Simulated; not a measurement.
# Electronic density of states of AlN

AlN, hexagonal, space group P6₃mc (No. 186), with a = 3.113 Å and c = 4.981 Å. Calculated with the LDA functional (a plane-wave cutoff of 420 eV and 12 × 12 × 6 k-points); the density of states was taken on 18 × 18 × 10 k-points. Zero is the top of the valence band.

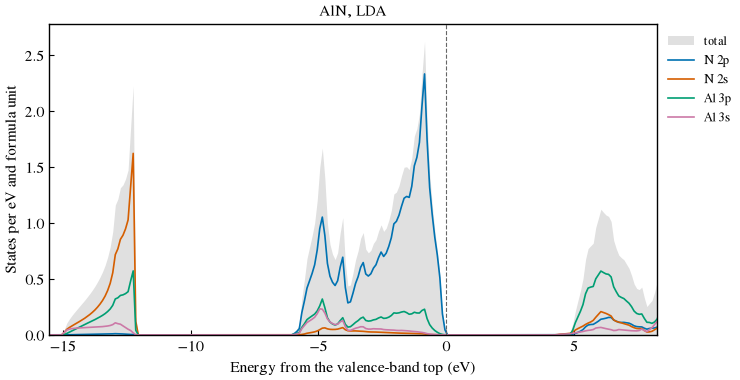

At the top of the valence band, within 1 eV of its edge, the states are almost purely N 2p (91 %). The gap is 4.2 eV wide. Two groups of filled states stand apart in the plot, 6.2 eV from each other: 6 electrons per formula unit between −5.9 and 0.0 eV (N 2p leads) and 2 electrons per formula unit between −14.9 and −12.1 eV (N 2s leads). The highest peak of filled states in the plot, at about −0.8 eV, is mainly N 2p (89 %).

LDA as a rule gives too small a gap.

The run (SCF, bands and DOS, LDA, AlN, 4 atoms, k-mesh 12×12×6, cutoff 420 eV, dense mesh 18×18×10) took 12 s on 2 threads of Arm Neoverse V1, shared host.
